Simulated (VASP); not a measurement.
# Electron bands of As

Arsenolamprite (As) (space group Cmce, No. 64); a = 3.698 Å, b = 11.145 Å and c = 4.529 Å. The bands below were calculated in VASP with the PBEsol functional (9 × 7 × 9 k-points). Zero is the Fermi level.

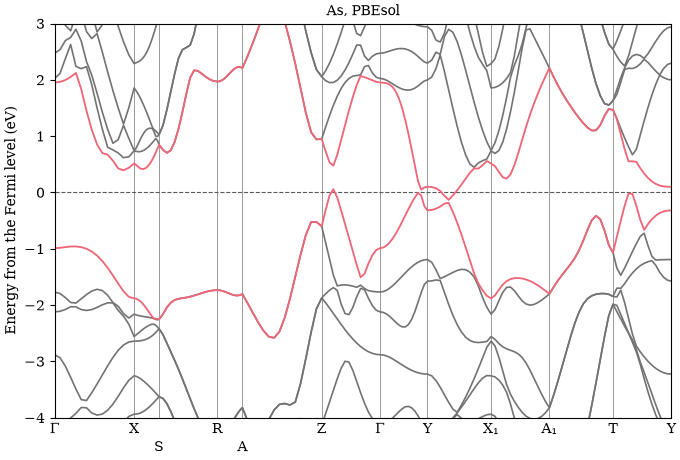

Two bands cross the Fermi level on these lines, so there is no gap. The bands overlap by only 0.19 eV, and PBEsol tends to make gaps too small, so the real material may have a small gap. The lowest of them runs from −2.58 eV between A and Z (about 40 % of the way from A) to 0.06 eV between Z and Γ (about 20 % of the way from Z). Another, higher up, runs from −0.13 eV between Y and X₁ (about 33 % of the way from Y) to 3.61 eV between A and Z (about 40 % of the way from A). The run leaves out spin–orbit coupling, which splits some of these bands by up to a few tenths of an eV. As normally takes another structure (R3̄m).

The underlying crystal structure is not the ambient form of As, or its cell was measured under non-ambient conditions.

Measured cost: 49 s on 4 MPI ranks of AMD EPYC 7R43 (Zen 3), shared host (VASP, SCF and bands, PBEsol, As, 4 atoms, k-mesh 9×7×9, cutoff 400 eV).
